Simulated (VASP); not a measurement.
# LaFe2P2: U from linear response, part 3 of 4

What U does LaFe2P2 call for? The start is a computed cell from the Materials Project.

VASP 6.6.1, plane waves and PAW; the level of theory is named at each step.

So far. Step 4 (Shifted potential, relaxed density, alpha -0.2): Energy at zero smearing: -78.92776 eV. Step 5 (Shifted potential, frozen density, alpha -0.1): Energy at zero smearing: -79.59331 eV.

### Step 6. Shifted potential, relaxed density, alpha -0.1

Level of this step: PBEsol, with a shift of one shell's potential, spin-polarised from a ferromagnetic start; plane waves and PAW (Fe, Fe, La, P) (VASP).

INCAR

```
SYSTEM = LaFe2P2
PREC = Accurate
ENCUT = 350
EDIFF = 1E-06
NELM = 150
ISMEAR = 0
SIGMA = 0.05
LREAL = .FALSE.
ALGO = Normal
GGA = PS
NBANDS = 52
ISPIN = 2
MAGMOM = 3 3 3 3 0 0 0 0 0 0
LASPH = .TRUE.
LMAXMIX = 4
AMIX = 0.2
BMIX = 1E-04
AMIX_MAG = 0.8
BMIX_MAG = 1E-04
LORBIT = 11
LWAVE = .FALSE.
LCHARG = .FALSE.
KPAR = 4
LDAU = .TRUE.
LDAUTYPE = 3
LDAUL = 2 -1 -1 -1
LDAUU = -0.1 0 0 0
LDAUJ = -0.1 0 0 0
```

POSCAR

```
LaFe2P2
1.0
   -1.8928825844      1.8928825844      5.5100156407
    3.7857651688     -3.7857651688     11.0200312814
    1.8928825844      1.8928825844     -5.5100156407
Fe Fe La P
1 3 2 4
Direct
    0.2500000000      0.3750000000      0.5000000000
    0.2500000000      0.8750000000      0.5000000000
    0.7500000000      0.1250000000      0.5000000000
    0.7500000000      0.6250000000      0.5000000000
    0.0000000000      0.0000000000      0.0000000000
    0.0000000000      0.5000000000      0.0000000000
    0.3477425600      0.1738712800      0.0000000000
    0.3477425600      0.6738712800      0.0000000000
    0.6522574400      0.3261287200      0.0000000000
    0.6522574400      0.8261287200      0.0000000000
```

KPOINTS

```
Automatic mesh
0
Gamma
6 6 6
0 0 0
```

PAW data sets: Fe, Fe, La and P (PBE family, release 64).

Launch:

```console
mpirun -np 4 vasp_std
```

The program printed:

```text
[... set-up lines as in an earlier step ...]
 entering main loop
       N       E                     dE             d eps       ncg     rms          rms(c)
DAV:   1    -0.795978480369E+02   -0.79598E+02   -0.23176E-02 24112   0.954E-01    0.858E-01
DAV:   2    -0.796697405460E+02   -0.71893E-01   -0.49320E-01 25880   0.668E+00    0.338E+00
DAV:   3    -0.795928073402E+02    0.76933E-01   -0.29884E-01 26848   0.574E+00    0.374E-01
DAV:   4    -0.795931460779E+02   -0.33874E-03   -0.16147E-02 24536   0.957E-01    0.157E-01
DAV:   5    -0.795930953278E+02    0.50750E-04   -0.12942E-03 24936   0.324E-01    0.931E-02
DAV:   6    -0.795930961334E+02   -0.80566E-06   -0.20335E-04 23232   0.973E-02    0.701E-02
DAV:   7    -0.795931002874E+02   -0.41540E-05   -0.11115E-04 26504   0.881E-02    0.510E-02
DAV:   8    -0.795930942663E+02    0.60211E-05   -0.14224E-04 23936   0.119E-01    0.339E-02
DAV:   9    -0.795930867784E+02    0.74879E-05   -0.35642E-05 22272   0.593E-02    0.671E-03
DAV:  10    -0.795930865218E+02    0.25658E-06   -0.69967E-06 17776   0.245E-02
   1 F= -.79593087E+02 E0= -.79588354E+02  d E =-.946588E-02  mag=     0.0000
```

Elapsed: 5.7 min, on 4 MPI ranks of AMD EPYC 7R43, shared host; peak memory 3.1 GiB.

OUTCAR, selected parts (step 6):

```text
   NELECT =      74.0000    total number of electrons

 E-fermi :   8.9124

 spin component 1
 k-point     1 :       0.0000    0.0000    0.0000
  band No.  band energies     occupation
    ...
     33       7.8741      1.00000
     34       8.0266      1.00000
     35       8.5811      1.00000
     36       8.5845      1.00000
     37       8.6439      1.00000
     38       9.4841      0.00000
     39       9.5377      0.00000
     40       9.6361      0.00000
     41       9.9209      0.00000
     42      10.5935      0.00000
    ...

 k-point     2 :       0.1667    0.0000    0.0000
  band No.  band energies     occupation
    ...
     33       8.0835      1.00000
     34       8.1636      1.00000
     35       8.3772      1.00000
     36       8.4387      1.00000
     37       8.6593      1.00000
     38       9.0450      0.00009
     39       9.5904      0.00000
     40       9.6388      0.00000
     41       9.9809      0.00000
     42      10.1570      0.00000
    ...

  Total       -2.4004591     -2.2992875     -3.1278027      0.0000000      0.0000000      0.0014555
  in kB      -24.3508837    -23.3245720    -31.7292464      0.0000000      0.0000000      0.0147646
  external PRESSURE =     -26.4682340 kB  Pullay stress =       0.0000000 kB

 POSITION                                       TOTAL-FORCE (eV/Angst)
 -----------------------------------------------------------------------------------
      1.89288     -0.00000      2.75501        -0.000583     -0.000000      0.008022
      3.78577     -1.89288      8.26502        -0.000994     -0.000000      0.003519
     -0.00000      1.89288      2.75501        -0.005276     -0.000000     -0.006066
      1.89288      0.00000      8.26502         0.006830     -0.000000     -0.005300
      0.00000      0.00000      0.00000         0.000082     -0.000000     -0.002937
      1.89288     -1.89288      5.51002         0.000019     -0.000000      0.002663
      0.00000      0.00000      3.83213        -0.030014     -0.000000      0.346741
      1.89288     -1.89288      9.34215         0.027569      0.000000      0.346724
      0.00000      0.00000      7.18790         0.001134      0.000000     -0.366822
      1.89288     -1.89288     12.69791         0.001234     -0.000000     -0.326543
 -----------------------------------------------------------------------------------
    total drift:                                0.000129      0.000000     -0.000168

  FREE ENERGIE OF THE ION-ELECTRON SYSTEM (eV)
  ---------------------------------------------------
  free  energy   TOTEN  =       -79.5930865218 eV

  energy  without entropy=      -79.5836206429  energy(sigma->0) =      -79.58835358

 magnetization (x)
# of ion       s       p       d       f       tot
--------------------------------------------------
    1        0.000  -0.000  -0.000   0.000  -0.000
    2        0.000   0.000   0.000   0.000   0.000
    3        0.000   0.000   0.000   0.000   0.000
    4        0.000   0.000   0.000   0.000   0.000
    5       -0.000  -0.000   0.000   0.000   0.000
    6       -0.000   0.000   0.000   0.000   0.000
    7       -0.000  -0.000   0.000   0.000  -0.000
    8       -0.000  -0.000   0.000   0.000  -0.000
    9       -0.000   0.000   0.000   0.000   0.000
   10       -0.000  -0.000   0.000   0.000  -0.000
--------------------------------------------------
tot         -0.000  -0.000   0.000   0.000   0.000

[... 8 parts as in an earlier step ...]

[... 12 further parts left out ...]
```

This step gave:

```
electronic cycles       : 10
free energy (TOTEN)     : -79.5931 eV
energy at zero smearing : -79.5884 eV
Fermi energy            : 8.912 eV
```

Force by atom:

```csv
atom,x (eV/Å),y (eV/Å),z (eV/Å),size
Fe1,-0.001,0.000,0.008,0.008
Fe2,-0.001,0.000,0.004,0.004
Fe3,-0.005,0.000,-0.006,0.008
Fe4,0.007,0.000,-0.005,0.009
La5,0.000,0.000,-0.003,0.003
La6,0.000,0.000,0.003,0.003
P7,-0.030,0.000,0.347,0.348
P8,0.028,0.000,0.347,0.348
P9,0.001,0.000,-0.367,0.367
P10,0.001,0.000,-0.327,0.327
```

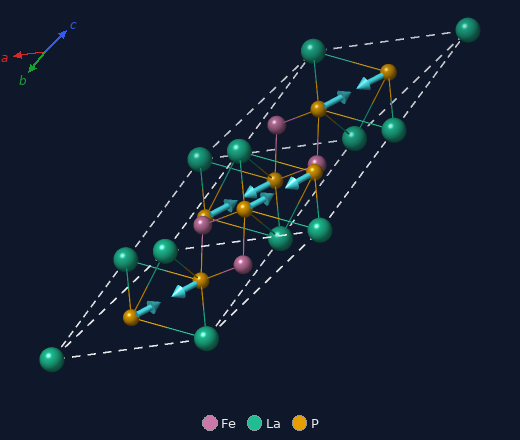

Force as arrows, the longest 0.367 eV/Å. Bonds to atoms that aren't drawn are left out. Some periodic images of atoms are drawn too.

Energy at zero smearing: -79.58835 eV.

### Step 7. Shifted potential, frozen density, alpha 0.1

Edit INCAR of step 6 so:

```diff
@@ -26,3 +26,4 @@
 LDAUL = 2 -1 -1 -1
-LDAUU = -0.1 0 0 0
-LDAUJ = -0.1 0 0 0
+LDAUU = 0.1 0 0 0
+LDAUJ = 0.1 0 0 0
+ICHARG = 11
```

POSCAR is that of step 6.

KPOINTS is that of step 6.

The run starts from files that an earlier step left in the folder.

Launch:

```console
mpirun -np 4 vasp_std
```

The program printed:

```text
[... set-up lines as in an earlier step ...]
 entering main loop
       N       E                     dE             d eps       ncg     rms          rms(c)
DAV:   1    -0.809250649821E+02   -0.80925E+02   -0.22668E-02 24080   0.953E-01
DAV:   2    -0.809252503091E+02   -0.18533E-03   -0.18533E-03 17104   0.270E-01
DAV:   3    -0.809252600970E+02   -0.97879E-05   -0.97884E-05 23696   0.583E-02
DAV:   4    -0.809252603343E+02   -0.23731E-06   -0.23612E-06 14976   0.999E-03
   1 F= -.80925260E+02 E0= -.80920464E+02  d E =-.959337E-02  mag=    -0.0005
```

Wall time 2 min (4 MPI ranks); peak memory 2.9 GiB; 8 min of CPU time.

OUTCAR, selected parts (step 7):

```text
  Total       -0.6879360     -0.5458655     -1.0026082      0.0000000      0.0000000     -0.0012410
  in kB       -6.9786018     -5.5374022    -10.1707196      0.0000000      0.0000000     -0.0125893
  external PRESSURE =      -7.5622412 kB  Pullay stress =       0.0000000 kB

 POSITION                                       TOTAL-FORCE (eV/Angst)
 -----------------------------------------------------------------------------------
      1.89288     -0.00000      2.75501         0.000542     -0.000000     -0.004561
      3.78577     -1.89288      8.26502        -0.001131     -0.000000      0.016616
     -0.00000      1.89288      2.75501         0.078110     -0.000000     -0.005064
      1.89288      0.00000      8.26502        -0.076713     -0.000000     -0.007168
      0.00000      0.00000      0.00000         0.025404      0.000000      0.040481
      1.89288     -1.89288      5.51002        -0.024921     -0.000000     -0.041289
      0.00000      0.00000      3.83213         0.092196      0.000000      0.287396
      1.89288     -1.89288      9.34215        -0.095488      0.000000      0.289805
      0.00000      0.00000      7.18790         0.001117     -0.000000     -0.224964
      1.89288     -1.89288     12.69791         0.000883     -0.000000     -0.351252
 -----------------------------------------------------------------------------------
    total drift:                                0.000017      0.000000      0.000311

  FREE ENERGIE OF THE ION-ELECTRON SYSTEM (eV)
  ---------------------------------------------------
  free  energy   TOTEN  =       -80.9252603343 eV

  energy  without entropy=      -80.9156669647  energy(sigma->0) =      -80.92046365

 magnetization (x)
# of ion       s       p       d       f       tot
--------------------------------------------------
    1        0.000  -0.000  -0.000   0.000  -0.000
    2       -0.000  -0.000  -0.000   0.000  -0.000
    3        0.000  -0.000  -0.000   0.000  -0.000
    4        0.000  -0.000  -0.000   0.000  -0.000
    5       -0.000  -0.000  -0.000  -0.000  -0.000
    6       -0.000  -0.000  -0.000  -0.000  -0.000
    7        0.000   0.000   0.000   0.000   0.000
    8        0.000   0.000   0.000   0.000   0.000
    9        0.000   0.000   0.000   0.000   0.000
   10        0.000   0.000   0.000   0.000   0.000
--------------------------------------------------
tot          0.000   0.000  -0.000  -0.000  -0.000

[... 2 parts as in an earlier step ...]

[... 1 further part left out ...]
[key lines of the parts left out:]
E-fermi :   8.8955
```

Energy at zero smearing: -80.92046 eV.

### Step 8. Shifted potential, relaxed density, alpha 0.1

Edit INCAR of step 7 so:

```diff
@@ -28,2 +28 @@
 LDAUJ = 0.1 0 0 0
-ICHARG = 11
```

POSCAR is that of step 7.

KPOINTS is that of step 7.

Launch:

```console
mpirun -np 4 vasp_std
```

The program printed:

```text
[... set-up lines as in an earlier step ...]
 entering main loop
       N       E                     dE             d eps       ncg     rms          rms(c)
DAV:   1    -0.809250312235E+02   -0.80925E+02   -0.22516E-02 24104   0.951E-01    0.831E-01
DAV:   2    -0.809932292546E+02   -0.68198E-01   -0.43535E-01 25824   0.657E+00    0.338E+00
DAV:   3    -0.809201966012E+02    0.73033E-01   -0.32280E-01 26624   0.526E+00    0.310E-01
DAV:   4    -0.809205591437E+02   -0.36254E-03   -0.12390E-02 23812   0.879E-01    0.166E-01
[...]
DAV:   8    -0.809204581166E+02    0.17457E-04   -0.15046E-04 21728   0.128E-01    0.180E-02
DAV:   9    -0.809204552120E+02    0.29046E-05   -0.21702E-05 22224   0.450E-02    0.621E-03
DAV:  10    -0.809204548720E+02    0.34008E-06   -0.25076E-06 13648   0.143E-02
   1 F= -.80920455E+02 E0= -.80915710E+02  d E =-.948938E-02  mag=     0.0000
```

Wall time 5.4 min (4 MPI ranks); peak memory 3.1 GiB; 21 min of CPU time.

OUTCAR, selected parts (step 8):

```text
  Total       -2.6415765     -2.5416839     -3.2853599      0.0000000      0.0000000      0.0012559
  in kB      -26.7968410    -25.7835046    -33.3275480      0.0000000      0.0000000      0.0127399
  external PRESSURE =     -28.6359645 kB  Pullay stress =       0.0000000 kB

 POSITION                                       TOTAL-FORCE (eV/Angst)
 -----------------------------------------------------------------------------------
      1.89288     -0.00000      2.75501        -0.000771      0.000000      0.003572
      3.78577     -1.89288      8.26502        -0.000763      0.000000      0.007818
     -0.00000      1.89288      2.75501         0.006450      0.000000     -0.005602
      1.89288      0.00000      8.26502        -0.004952      0.000000     -0.005928
      0.00000      0.00000      0.00000         0.000084      0.000000      0.002738
      1.89288     -1.89288      5.51002        -0.000025      0.000000     -0.002428
      0.00000      0.00000      3.83213         0.027279     -0.000000      0.307701
      1.89288     -1.89288      9.34215        -0.030008      0.000000      0.307639
      0.00000      0.00000      7.18790         0.001281     -0.000000     -0.287783
      1.89288     -1.89288     12.69791         0.001424     -0.000000     -0.327728
 -----------------------------------------------------------------------------------
    total drift:                                0.000041     -0.000000      0.000157

  FREE ENERGIE OF THE ION-ELECTRON SYSTEM (eV)
  ---------------------------------------------------
  free  energy   TOTEN  =       -80.9204548720 eV

  energy  without entropy=      -80.9109654881  energy(sigma->0) =      -80.91571018

 magnetization (x)
# of ion       s       p       d       f       tot
--------------------------------------------------
    1        0.000   0.000   0.000   0.000   0.000
    2       -0.000   0.000   0.000   0.000   0.000
    3        0.000   0.000   0.000   0.000   0.000
    4        0.000   0.000   0.000   0.000   0.000
    5        0.000  -0.000  -0.000   0.000  -0.000
    6       -0.000   0.000   0.000  -0.000   0.000
    7        0.000  -0.000   0.000   0.000  -0.000
    8       -0.000  -0.000   0.000   0.000  -0.000
    9       -0.000  -0.000   0.000   0.000  -0.000
   10       -0.000  -0.000   0.000   0.000  -0.000
--------------------------------------------------
tot          0.000  -0.000   0.000   0.000   0.000

[... 2 parts as in an earlier step ...]

[... 1 further part left out ...]
[key lines of the parts left out:]
E-fermi :   8.9019
```

Energy at zero smearing: -80.91571 eV.

The run ends at a pressure of -2.86 GPa, with forces up to 0.33 eV/Å.

### Step 9. Shifted potential, frozen density, alpha 0.2

Edit INCAR of step 8 so:

```diff
@@ -26,3 +26,4 @@
 LDAUL = 2 -1 -1 -1
-LDAUU = 0.1 0 0 0
-LDAUJ = 0.1 0 0 0
+LDAUU = 0.2 0 0 0
+LDAUJ = 0.2 0 0 0
+ICHARG = 11
```

POSCAR is that of step 8.

KPOINTS is that of step 8.

The WAVECAR or CHGCAR of an earlier step is read.

Launch:

```console
mpirun -np 4 vasp_std
```

The program printed:

```text
[... set-up lines as in an earlier step ...]
 entering main loop
       N       E                     dE             d eps       ncg     rms          rms(c)
DAV:   1    -0.816054129731E+02   -0.81605E+02   -0.89851E-02 24048   0.190E+00
DAV:   2    -0.816061568606E+02   -0.74389E-03   -0.74388E-03 18048   0.538E-01
DAV:   3    -0.816061962265E+02   -0.39366E-04   -0.39366E-04 23632   0.115E-01
DAV:   4    -0.816061973839E+02   -0.11573E-05   -0.11565E-05 21232   0.180E-02
DAV:   5    -0.816061974373E+02   -0.53428E-07   -0.52908E-07 12272   0.620E-03
   1 F= -.81606197E+02 E0= -.81601343E+02  d E =-.970978E-02  mag=    -0.0005
```

Run time: 2.3 min. Hardware: 4 MPI ranks; peak memory 3 GiB; 9.1 min of CPU time.

(Continued in part 4 of 4.)

[Lines on the potential files, build, host, timing and source positions are cut from VASP's logs without a mark.]

[Logs are printed without paths, hosts, clocks, repeated set-up lines and the standing remarks that a program may print on its own settings, such as how far it seeks lower states.]

[Hosts, paths, dates, database ids (printed as entryN), source tags and the programs' standing remarks are cut or masked in the printed files.]

[Runs that stopped without an error message from VASP are left out.]

[In band tables of VASP the shares of atoms and orbitals are scaled to a sum of 1 inside the atoms' spheres.]
